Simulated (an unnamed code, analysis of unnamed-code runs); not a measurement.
# A hop of Be in Be2C (Fm-3m), charge 0, part 2 of 4

How high is the barrier when Be changes place in Be2C (Fm-3m)? The case: V_Be hop (3.1 Å), charge 0, in a cell of 48 host atoms with 1 Be taken out.

unnamed code; plane-wave PAW DFT, PBE; nudged elastic band between two relaxed defect structures.

So far: The starting structure; Relaxation of the start point, charge 0.

## 3. Relaxation of the end point, charge 0

Level of this step: plane-wave PAW DFT, PBE; relaxation of all atoms of a defect supercell (unnamed code).

The end point is relaxed in the same cell and settings, so that the two energies compare.

Contents of q0.end/input.yaml:

```yaml
crystal:
  lattice:
    - [-4.32839412, 4.32839412, 4.32839412]
    - [4.32839412, -4.32839412, 4.32839412]
    - [4.32839412, 4.32839412, -4.32839412]
  atoms:
    - { symbol: Be, position: [0.0, 0.0, 0.25] }
    - { symbol: Be, position: [0.25, 0.5, 0.5] }
[... 7 atom lines left out ...]
    - { symbol: Be, position: [0.5, 0.5, 0.25] }
[... 7 atom lines left out ...]
    - { symbol: Be, position: [0.0, 0.5, 0.25] }
[... 2 atom lines left out ...]
    - { symbol: Be, position: [0.25, 0.25, 0.25] }
    - { symbol: Be, position: [0.25, 0.5, 0.0] }
[... 4 atom lines left out ...]
    - { symbol: Be, position: [0.5, 0.75, 0.5] }
    - { symbol: Be, position: [0.75, 0.0, 0.0] }
[... 3 atom lines left out ...]
    - { symbol: C, position: [0.0, 0.0, 0.0] }
[... 1 atom line left out ...]
    - { symbol: C, position: [0.0, 0.5, 0.5] }
[... 2 atom lines left out ...]
    - { symbol: C, position: [0.25, 0.25, 0.5] }
    - { symbol: C, position: [0.25, 0.5, 0.25] }
[... 6 atom lines left out ...]
    - { symbol: C, position: [0.75, 0.25, 0.0] }
[... 1 atom line left out ...]
    - { symbol: C, position: [0.75, 0.75, 0.5] }
basis:
  ecutwfc: 420
  xc_grid: 2
hamiltonian:
  xc: pbe
kpoints:
  mp_grid: { grid: [1, 1, 1] }
scf:
  occupations: { method: fermi_dirac, width: 0.01 }
  max_iter: 80
output:
  forces: true
relax:
  f_tol: 0.015
  max_steps: 70
  random_displacement: { amplitude: 0.03, seed: 2432 }
```

Run with:

```
$ dft run input.yaml --threads 4 --pin off --max-ram 7536MiB --backend cpu --events-out ev --progress --plain --runs-dir out
```

Numbers of over 12 decimals in the logs are rounded to 6 here.

Log:

```text
[...]
Crystal: 47 atoms, lattice volume = 324.370 Å³
Basis set: ecut = 420 eV, 6363 PW (Γ), exchange–correlation on 108×108×108 points (8 copies of the dense FFT grid, shifted against one another)
Bands: 110, of which v1, the nominal top of the filled ones, is band 63 counted from 1 (62 counted from 0)
Symmetry: 1 space group operations
k-points: 1
[...]
SCF iter   1: F=—  HF=-6895.298715 eV  |F-HF|=—  |Δ(HF+E_count)|=         —  Δρ=8.33e-3  dr2=2.20e-1  ethr=1.77e-3  ⟨swp⟩=8.0  Hψ=639  notcnv=0  defer=24
[...]
SCF iter   8: F=-6895.258690 eV  HF=-6895.258691 eV  |F-HF|=6.58e-7  |Δ(HF+E_count)|=   2.03e-6  Δρ=2.42e-5  dr2=1.62e-6  ethr=4.46e-9  ⟨swp⟩=4.0  Hψ=254  notcnv=0
SCF 1 converged in 8 iterations: F = -6895.258690 eV  dr2 = 1.62e-6
[...]
atom  45  C     -0.00322990     0.00261152     0.00446776
  [... 2 atoms left out ...]
  max |Σ_I F_I| component: 2.50e-5 eV/Å
--- Relaxed structure (7 steps of the walk, 7 accepted, 0 SCFs on fresh bases) ---
  F+E_penalty+E_count = -6896.88371929 eV   max|allowed force component| = 1.276e-2 eV/Å
  atoms:
    - { symbol: Be, position: [-0.003942, -0.006819, 0.241217] }
    - { symbol: Be, position: [0.248682, 0.498423, 0.493801] }
    [... 14 atoms left out ...]
    - { symbol: Be, position: [0.003166, 0.252800, 0.498944] }
    - { symbol: Be, position: [0.002716, 0.487755, 0.237982] }
    [... 2 atoms left out ...]
    - { symbol: Be, position: [0.238256, 0.252399, 0.238134] }
    - { symbol: Be, position: [0.238070, 0.487695, 0.002629] }
    [... 9 atoms left out ...]
    - { symbol: C, position: [-0.000586, -0.014554, -0.000682] }
    [... 1 atom left out ...]
    - { symbol: C, position: [-0.001059, 0.498410, 0.496063] }
    [... 2 atoms left out ...]
    - { symbol: C, position: [0.248758, 0.248587, 0.496031] }
    - { symbol: C, position: [0.263536, 0.513165, 0.263463] }
    [... 6 atoms left out ...]
    - { symbol: C, position: [0.735714, 0.249082, -0.000668] }
    [... 2 atoms left out ...]
[key lines of the parts left out:]
SCF converged after 5 iterations
Free energy (F): -6896.883719 eV
Fermi energy:    9.434674 eV
```

Elapsed: 7.5 s, on 4 threads of Arm Neoverse V1, shared host; peak memory 0.44 GiB; 26 s of CPU time.

Step by step:

```tsv
step	energy less that of the first step (eV)	largest force component (eV/Å)
1	0.0000	1.9078
2	-1.1542	1.0274
3	-1.4213	0.5832
4	-1.5980	0.1816
5	-1.6214	0.0872
6	-1.6246	0.0337
7	-1.6250	0.0128
```

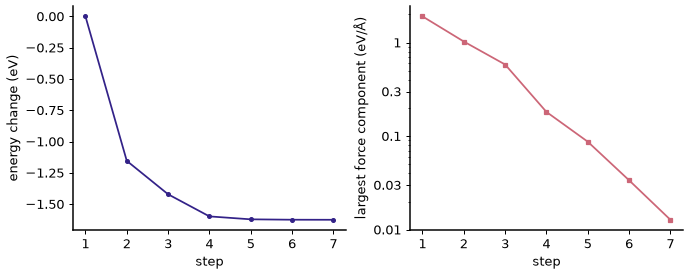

Energy and largest force along the relaxation.

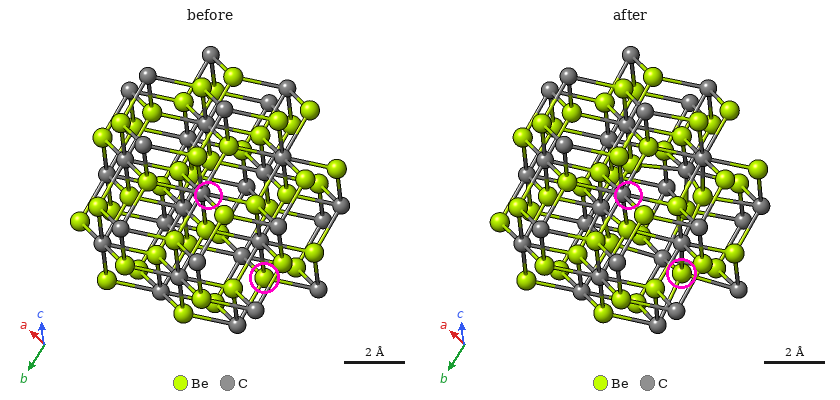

Before and after: the atoms that start within 5 Å of the centre. Be29, which moves most, is ringed if it is among them. A ring with no atom in it marks the middle of the ideal hop.

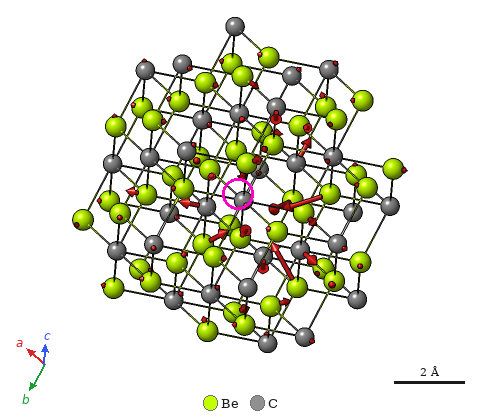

Displacements in the relaxation from the typed sites near the centre, exaggerated, the mean shift taken out; the longest in the cell stands for 0.20 Å. A ring marks the middle of the ideal hop wherever no atom is near it.

The atoms that moved most (Å, from the sites as typed, ahead of the random displacement, the mean shift of all atoms taken out):

```tsv
atom	dx	dy	dz	length
Be29	0.014	0.199	0.014	0.200
Be16	0.197	0.014	0.014	0.198
Be28	0.014	0.014	0.197	0.198
Be22	0.012	0.012	-0.115	0.116
Be18	-0.115	0.012	0.012	0.116
Be21	0.012	-0.113	0.012	0.115
C33	-0.062	-0.061	0.057	0.104
C45	0.057	-0.062	-0.062	0.104
```

Neighbours of Be2 at the end:

```tsv
atom	distance (Å)
C38	1.804
C34	1.878
C37	1.879
C43	1.906
Be18	2.128
Be21	2.128
Be17	2.148
Be27	2.186
Be23	2.204
Be26	2.204
```

This step gave:

* free energy: -6896.8837 eV
* largest move from the ideal geometry of this structure, a common shift of the far atoms taken out: 0.1971 Å

The relaxation gained 1.625 eV and ended with a largest force component of 0.013 eV/Å. The end lies within 1 meV of the start.

(Continued in part 3 of 4.)

[Logs are printed without paths, hosts, clocks, repeated set-up lines and the standing remarks that a program may print on its own settings, such as how far it seeks lower states.]

[Hosts, paths, dates, database ids (printed as entryN), source tags and the programs' standing remarks are cut or masked in the printed files.]
